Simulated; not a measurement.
# Li_i (6-fold void) in BaLiF3 (Pm-3m), charge 0, part 2 of 2

One charge state (0) of a self-interstitial in BaLiF3 (Pm-3m), run in a cell of 80 host atoms with 1 Li put in.

Plane-wave PAW DFT, PBEsol; relaxation and single points of a defect supercell.

So far: The structure; Relaxation, PBEsol.

## Step 3: Single point on the relaxed structure

Level of this step: plane-wave PAW DFT, PBEsol; single point of a neutral defect supercell on the structure relaxed with PBEsol.

Defect states can disperse in a cell of this size, so the energy is taken again at a 2×2×2 shifted mesh, on the relaxed structure. This run also reports how far each state near the gap is spread, and the spin density at the nuclei.

The sampling is now a 2×2×2 shifted mesh.

Input file q0_M1.point/input.yaml:

```yaml
crystal:
  checkpoint: "../q0_M1.relax.run"
  host: checkpoint
basis:
  ecutwfc: 420
  xc_grid: 2
hamiltonian:
  xc: pbesol
kpoints:
  mp_grid: { grid: [2, 2, 2], shift: [0.5, 0.5, 0.5] }
magnetization:
  spin_polarized: true
  initial_magnetization: 1
  spin_locking: { lock_magnetization: hard }
scf:
  occupations: { method: fermi_dirac, width: 0.01 }
  max_iter: 100
output:
  forces: true
  eigenvalues: true
  charged_corrections:
    epsilon: 2.69
    static_epsilon: 15.66
    defect_position: [0.625, 0.375, 0.625]
  eigenstates: { localisation: true }
  populations: true
  efg: {}
checkpoint:
  read: "../q0_M1.relax.run"
  write: "../q0_M1.point.run"
  compress: false
  write_wavefunctions: false
  write_every: 100000
```

Run with:

```
$ dft run input.yaml --threads 4 --pin off --max-ram 7536MiB --backend cpu --events-out ev --progress --plain --runs-dir out
```

Numbers of over 12 decimals in the logs are rounded to 6 here.

What it wrote:

```text
[...]
crystal.checkpoint: the structure is that of <dir>, a `relax` run, at its step 6: its result, under pbesol at a charge of 0 e; 81 atoms read, 0 with a starting moment; crystal.structure_sha256 for this input is
Ba: output.efg is read without spin–orbit coupling, which moves field gradients at and beside such atoms by some per cent and up to a factor of two; PAW files take it under magnetization.noncollinear and magnetization.spin_orbit
[...]
Crystal: 81 atoms, lattice volume = 992.541 Å³
Basis set: ecut = 420 eV, 19579 PW (Γ), exchange–correlation on 150×150×150 points (8 copies of the dense FFT grid, shifted against one another)
Bands: 355, of which v1, the nominal top of the filled ones, is band 274 counted from 1 (273 counted from 0)
Symmetry: 1 space group operations
[...]
k-points: 4 of 8 (time reversal used)
[...]
Stability of the state it starts from, as read at its close in the collinear treatment: not read negative (Ritz values of 1 − χ₀K, real part plus size of imaginary part, from 1.1 to 1.7, by its mixing steps under no symmetry); [...]
Starting moments: Σ|m| = 1 μB on 81 of 81 sites; this step starts from the density that it was given
[...]
iter 1 solved again at ethr=1.68e-6 eV; its pass at ethr=3.10e-3 eV (dr2=9.22e-3 eV) is discarded
[...]
SCF iter  10: F=-135818.339680 eV  HF=-135818.339680 eV  |F-HF|=0.00e0  |Δ(HF+E_count)|=  4.66e-10  Δρ=4.91e-8 (↑4.91e-8 ↓4.55e-8)  dr2=7.97e-11  dr2_m=1.82e-12  M=1.000 μB ∫|m|=1.053 μB  ethr=1.00e-12  ⟨swp⟩=1.0  Hψ=6356  notcnv=0
SCF 1 converged in 10 iterations: F = -135818.339680 eV  dr2 = 7.97e-11
[...]
SCF converged after 10 iterations
[...]
an eigenvalue changed by more than its tolerance at an iteration that met the thresholds in force, so the SCF went on 2 times: the last check was not made
the last check of whether an eigenvalue changes by more than its tolerance under the output density was not made (no_room)
Magnetization: 1.0000 μB (274.0000 up, 273.0000 down)
Absolute magnetization: 1.0628 μB (∫|ρ↑−ρ↓|, with the PAW one-centre terms)
[...]
Per-site moments (μB) at R_I (Å): [(0.041026, 1.125546), (0.00925995, 1.129854), (-4.333898898079756e-6, 0.800967), [... 78 left out ...]
Free energy (F): -135818.339680 eV
[...]
Internal energy: -135818.337136 eV  (E = F + TS)
E sigma→0 (E₀):  -135818.338408 eV
Entropy (-TS):   -0.002545 eV (-0.031 meV/atom)
Fermi energy:    11.982372 (↑ 12.026782, ↓ 8.504862) eV
[...]
--- Forces (eV/Å), atoms counted from 1 ---
  atom   1  Ba    -0.01432500    -0.01976693    -0.01370656
  atom   2  Ba    -0.00606317    -0.00384218    -0.00540545
  [... 11 atoms left out ...]
  atom  14  Li    -0.00671598    -0.00029989     0.00780089
  [... 29 atoms left out ...]
  atom  44  Li     0.00812050     0.00026803    -0.00633082
  [... 7 atoms left out ...]
  atom  52  Ba    -0.02472815    -0.04841609    -0.02425958
  atom  53  Li     0.00965586     0.00284390     0.01055853
  [... 1 atom left out ...]
  atom  55  F     -0.00136162     0.00987958    -0.02653737
  [... 2 atoms left out ...]
  atom  58  F     -0.02728918     0.00931401    -0.00067027
  [... 12 atoms left out ...]
  atom  71  Ba     0.02115119     0.04612510     0.02059080
  [... 4 atoms left out ...]
  atom  76  F      0.00107673    -0.00857262     0.03168906
  atom  77  F      0.03076491    -0.00863894     0.00169764
  [... 3 atoms left out ...]
  atom  81  Li    -0.00177031     0.00050034    -0.00438847
  max |Σ_I F_I| component: 7.82e-7 eV/Å
--- PAW observables at the nuclei: V_zz in 10²¹ V/m², potentials from the cell's mean, atoms counted from 1 ---
  [... 26 lines on atoms farther from the defect left out ...]
  atom  14  Li V_zz =    -0.038111   η = 0.5421   by run symmetry: allowed
            electrostatic potential = -172.713205 V   contact ρ = 93.000019 e/Å³   contact ρ_s (e/Å³): all electrons +0.000096, valence +0.000097
  [... 58 lines on atoms farther from the defect left out ...]
  atom  44  Li V_zz =    -0.037978   η = 0.5458   by run symmetry: allowed
[...]
atom  52  Ba V_zz =   +15.205169   η = 0.0018   by run symmetry: allowed
[...]
atom  53  Li V_zz =    -0.038531   η = 0.5803   by run symmetry: allowed
[...]
atom  55  F  V_zz =    -1.547357   η = 0.8880   by run symmetry: allowed
[...]
atom  58  F  V_zz =    -1.545885   η = 0.8872   by run symmetry: allowed
[...]
atom  71  Ba V_zz =   +15.186630   η = 0.0019   by run symmetry: allowed
[...]
atom  76  F  V_zz =    -1.545651   η = 0.8828   by run symmetry: allowed
[...]
atom  77  F  V_zz =    -1.547213   η = 0.8832   by run symmetry: allowed
[...]
atom  81  Li V_zz =    +0.751681   η = 0.0004   by run symmetry: allowed
[...]
--- Band table (eV; the first three rows and the last of 8) ---
[...]
[... further k-points left out ...]
--- Löwdin populations: 81 sites ---
  site symbol       q [e]    m [muB]
     0     Ba      8.1539     0.0042
     1     Ba      8.1496     0.0004
  [... 11 atoms left out ...]
    13     Li      2.2942     0.0002
  [... 29 atoms left out ...]
    43     Li      2.2942     0.0002
  [... 7 atoms left out ...]
    51     Ba      8.1060     0.0037
    52     Li      2.2942     0.0002
  [... 1 atom left out ...]
    54      F      7.7400    -0.0003
  [... 2 atoms left out ...]
    57      F      7.7400    -0.0003
  [... 12 atoms left out ...]
    70     Ba      8.1060     0.0037
  [... 4 atoms left out ...]
    75      F      7.7400    -0.0003
    76      F      7.7400    -0.0003
  [... 3 atoms left out ...]
    80     Li      2.3057     0.0098
  spilling = 0.010555 (of n_electrons = 547.000000)
```

Wall time 2.1 min (4 threads of Intel Xeon 6975P-C (Granite Rapids), shared host); peak memory 5.8 GiB; 8.2 min of CPU time.

In the SCF lines HF is the Harris–Foulkes energy and dr2 the Hartree energy of the density residual, in eV; the loop may stop once dr2 is under the threshold and the program's other checks hold. Hψ counts applications of the Hamiltonian.

Under PBEsol at a 2×2×2 shifted mesh the largest force component on this structure is 0.05 eV/Å.

From eigenstates.tsv, first k-point; energies on the run's zero. The participation number counts the atoms that a state is spread over, of 81; bands count from 0.

```csv
spin,band,energy (eV),occupation,participation,largest share on,share
down,267,4.949,1.00,36.7,F10,0.07
down,268,4.949,1.00,41.1,F10,0.06
down,269,4.965,1.00,35.5,F40,0.05
down,270,4.975,1.00,38.9,F9,0.05
down,271,5.055,1.00,44.7,F10,0.04
down,272,5.066,1.00,39.4,F56,0.04
down,273,11.938,0.00,39.6,Ba1,0.06
down,274,12.050,0.00,44.4,Ba72,0.04
down,275,12.736,0.00,17.2,Ba52,0.12
down,276,13.186,0.00,29.5,Ba52,0.07
down,277,13.200,0.00,41.8,Ba21,0.05
up,269,4.965,1.00,35.5,F40,0.05
up,270,4.975,1.00,38.8,F9,0.05
up,271,5.054,1.00,44.6,F10,0.04
up,272,5.065,1.00,39.4,F56,0.04
up,273,11.746,1.00,32.3,Ba1,0.08
up,274,11.977,0.99,44.6,Ba72,0.04
up,275,12.507,0.00,17.3,Ba52,0.12
up,276,12.987,0.00,26.5,Ba71,0.08
up,277,13.138,0.00,41.8,Ba21,0.05
up,278,13.203,0.00,41.7,Ba72,0.05
up,279,13.240,0.00,40.9,Ba31,0.05
```

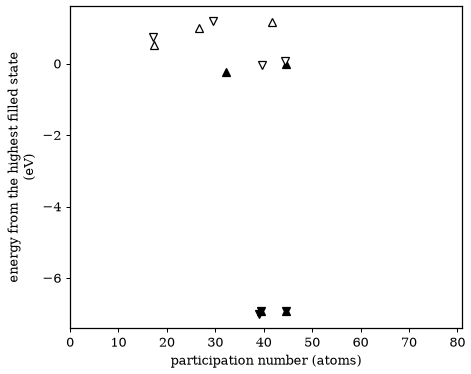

States next to the filling edge at the first k-point: energy against spread. Filled marks are occupied, open marks empty; triangles up and down are the spins.

Löwdin populations of the atoms near the centre, and their excess over far atoms of the same element, which can also hold differences between inequivalent host sites (the log counts sites from 0):

```csv
atom,distance from the centre (Å),electrons,excess
Li81,0.00,2.306,0.000
F55,1.86,7.740,-0.006
F58,1.86,7.740,-0.006
F77,1.86,7.740,-0.006
F76,1.87,7.740,-0.006
Ba52,2.51,8.106,-0.045
Ba71,2.51,8.106,-0.045
Li53,2.77,2.294,-0.012
```

The largest moments in the atoms' spheres: Ba1 0.04, Ba22 0.04, Ba52 0.02, Ba71 0.02, Ba61 0.01, Ba31 0.01 μB.

Contact couplings A = (2/3) μ0 ge μB gN μN ρs / (2S h), for each element's most abundant magnetic isotope:

```csv
atom,isotope,distance from the centre (Å),contact spin density (e/Å³),A (MHz)
F9,19F,6.53,0.0640,39.9
F30,19F,6.53,0.0640,39.9
F29,19F,6.53,0.0639,39.9
F10,19F,6.53,0.0637,39.7
F50,19F,6.53,0.0595,37.1
F69,19F,6.53,0.0594,37.0
F20,19F,6.53,0.0593,37.0
F39,19F,6.53,0.0592,36.9
F28,19F,5.90,0.0569,35.5
F25,19F,5.90,0.0568,35.4
```

From the caveats of place-levels on the PBEsol run of this state at a 2×2×2 shifted mesh, each cut to its opening words:

- charge 0 (1 μB): a band-filling correction moves a carrier to the host's band edge, which changes its energy by -0.096 eV
- charge 0 (1 μB): its alignment with the host at atomic sites is doubtful: the mean over the far sites moves by -0.0816 eV from their farther parts to their nearer, more than [...]
- charge 0 (1 μB): its displacements don't fall off away from the defect: farther atoms stand 0.068 Å off the host's places
- charge 0 (1 μB): its moments are held at its close (magnetization.spin_locking), by a field of 0.044 eV a Bohr magneton, and its energy and levels are of the state that this [...]

## Step 4: Summary of results

| Quantity | Value |
| --- | --- |
| charge | 0 |
| total moment | 1.00 μB, locked in the input |
| energy gained in the first finished relaxation of this state as set up | 3.48 eV, from the start as set up |
| largest displacement from the places given at the start | 0.53 Å |
| neighbours of Li81 | F 1.86, F 1.86, F 1.86, F 1.86, Ba 2.51, Ba 2.51 Å |
| states at the filling edge | filled in part |

At charge 0 the cell relaxes by 3.48 eV from its start (a figure that depends in part on that start) in its first finished relaxation; after the last one (PBEsol) atoms stand up to 0.53 Å from the places given at the start. place-levels (PBEsol) holds charge 0 at 1 μB, and puts (+1/0) at 6.65 eV (with band filling) (no change of the lowest state) and (0/−1) at 6.62 eV (with band filling) (no change of the lowest state) above the valence top, with a gap of 6.62 eV. The energy fell by 3.485 eV from the randomly displaced start; against the sites as typed, Ba52 ends farthest off, by 0.53 Å, once the mean shift is taken out. Under PBEsol at a 2×2×2 shifted mesh, some levels at the filling edge are filled in part, under a smearing of 0.01 eV. Under PBEsol at a 2×2×2 shifted mesh, the place-levels run that reads this state adds a band-filling term of -0.10 eV, which it does where it finds carriers beyond a band edge of the host. Under PBEsol the spin or a carrier reads as spread out; as far as it is, those hyperfine couplings shrink as the cell grows and aren't those of a centre alone. What this leaves open: PBEsol makes the gap too small and tends to spread out bound carriers; spin–orbit coupling, which can matter with heavy atoms, is left out.

[Logs are printed without paths, hosts, clocks, repeated set-up lines and the standing remarks that a program may print on its own settings, such as how far it seeks lower states.]

[Hosts, paths, dates, database ids (printed as entryN), source tags and the programs' standing remarks are cut or masked in the printed files.]

[A defect's name tells the site on which it was built; relaxed atoms can leave that site.]

[For some hosts the program warned that the k-mesh of the response run may be too coarse for force constants and the static dielectric constant; such warnings are not shown here.]
